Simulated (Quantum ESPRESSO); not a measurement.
# Bands of HfO₂ along high-symmetry lines

HfO₂ (space group Immm, No. 71); a = 3.545 Å, b = 3.574 Å and c = 5.027 Å. These bands were computed with PBEsol in Quantum ESPRESSO (a plane-wave cutoff of 612 eV and 6 × 6 × 6 k-points). Dots are the computed points. Zero is the top of the valence band.

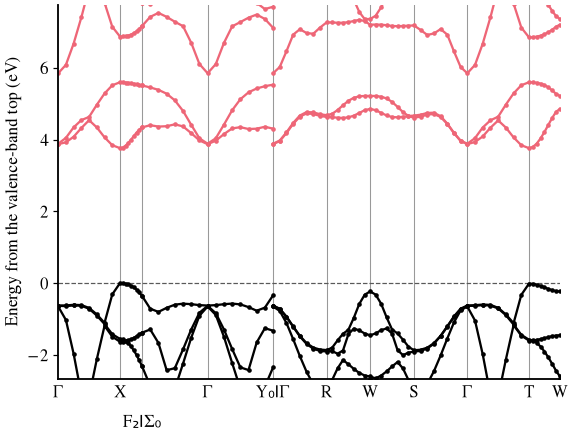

On the lines shown, the highest filled state is at X, the lowest empty one at X and T. The gap is 3.76 eV, only 1 meV less than the smallest vertical one. Another maximum, at T, lies only 14 meV lower. PBEsol as a rule gives too small a gap, so the measured one is probably larger. No spin–orbit coupling is included, which for Hf changes the bands noticeably. HfO₂ normally takes another structure (P2₁/c).

| point | highest filled (eV) | lowest empty (eV) | difference (eV) |
| --- | --- | --- | --- |
| Γ | −0.63 | 3.87 | 4.50 |
| X | 0.00 | 3.76 | 3.76 |
| F₂ | −0.36 | 4.34 | 4.70 |
| Σ₀ | −0.36 | 4.34 | 4.70 |
| Y₀ | −0.34 | 4.30 | 4.64 |
| R | −1.87 | 4.63 | 6.50 |
| W | −0.23 | 4.85 | 5.09 |
| S | −1.87 | 4.61 | 6.48 |
| T | −0.01 | 3.76 | 3.77 |

Run time: 5 s on 4 MPI ranks of Arm Neoverse V1, shared host (Quantum ESPRESSO's pw.x, bands at fixed density, PBEsol, HfO2, 3 atoms, cutoff 45 Ry). The earlier runs whose files it reads are not counted.

[This study's Quantum ESPRESSO runs used version 7.5.]
